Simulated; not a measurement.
# Mg_i in Li₆MgBr₈: formation energy and charge states

A Mg interstitial, placed in a void with 6 neighbours (Mg_i) in Li₆MgBr₈ (Fm3̄m), in a supercell of 60 atoms. The energies are PBEsol results of an electronic-structure code. Formation energies are given with chemical potentials of the pure elements. For Mg this is the Mg-rich limit, where the defect costs the least; other conditions shift all charge states alike. The solid line is the lowest formation energy, dotted lines continue each charge state, and the slope is the charge.

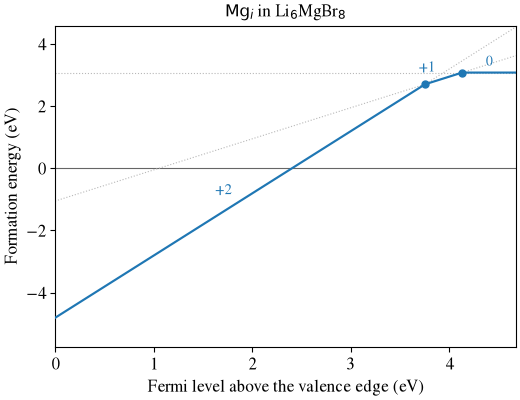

From the valence edge to the conduction edge the lowest charge state goes +2 → +1 → 0. The transition levels are ε(+2/+1) = 3.76 eV and ε(+1/0) = 4.13 eV above the valence edge. The formation energy is negative below about 2.4 eV; the crystal would take up the defect until the Fermi level leaves that range.

| charge state | formation energy at the valence edge (eV) | at the conduction edge (eV) |
| --- | --- | --- |
| +2 | −4.81 | 4.54 |
| +1 | −1.06 | 3.62 |
| 0 | 3.08 | 3.08 |

Charge states from +2 to −1 were run. In charge state −1 carriers would sit in a band of the host, so it is left out. Only this site was run; in some charge states another one may be lower. Charged states carry corrections for the periodic images and the potential's zero, of up to 0.96 eV. The gap of 4.68 eV is that of PBEsol, which is as a rule too small; with a hybrid functional levels can move by an eV or more too. Whether Li₆MgBr₈ takes this structure at room conditions isn't tested here.

Values given without a source come from calculations.

Wall times in the study that this comes from, which may hold more runs than are used here, all on 4 threads of Arm Neoverse V1, shared host:

| run | level | formula | atoms | charge | k-mesh | cutoff | runs | wall time |
| --- | --- | --- | --- | --- | --- | --- | --- | --- |
| relaxation of atoms | PBEsol, spin-polarised | Li24Mg5Br32 | 61 | -1 | 1×1×1 | 420 eV | 1 | 2.4 min |
| relaxation of atoms | PBEsol | Li24Mg5Br32 | 61 | 0 | 1×1×1 | 420 eV | 1 | 68 s |
| relaxation of atoms | PBEsol, spin-polarised | Li24Mg5Br32 | 61 | +1 | 1×1×1 | 420 eV | 1 | 2.4 min |
| relaxation of atoms | PBEsol | Li24Mg5Br32 | 61 | +2 | 1×1×1 | 420 eV | 1 | 58 s |
| relaxation of atoms | PBEsol | Li6MgBr8 | 60 | 0 | 1×1×1 | 420 eV | 1 | 17 s |
| SCF and bands | PBEsol | Li6MgBr8 | 15 | 0 | 5×5×5 | 420 eV | 2 | 20 to 21 s each |
| SCF and fields at the nuclei, from a saved state | PBEsol, spin-polarised | Li24Mg5Br32 | 61 | -1 | 2×2×2 | 420 eV | 1 | 4.1 min |
| SCF, from a saved state | PBEsol | Li24Mg5Br32 | 61 | 0 | 2×2×2 | 420 eV | 4 | 94 s to 1.9 min each |
| SCF and fields at the nuclei, from a saved state | PBEsol, spin-polarised | Li24Mg5Br32 | 61 | +1 | 2×2×2 | 420 eV | 1 | 4.3 min |
| SCF, from a saved state | PBEsol | Li24Mg5Br32 | 61 | +2 | 2×2×2 | 420 eV | 1 | 1.9 min |
| SCF | PBEsol | Li6MgBr8 | 60 | 0 | 2×2×2 | 420 eV | 1 | 16 s |
| place-levels (post-processing) | PBEsol | Li24Mg5Br32 | 61 | 0 | – | – | 1 | 0.58 s |

Each time is that of one step. Some steps read the files of earlier runs, which need not all be listed here.
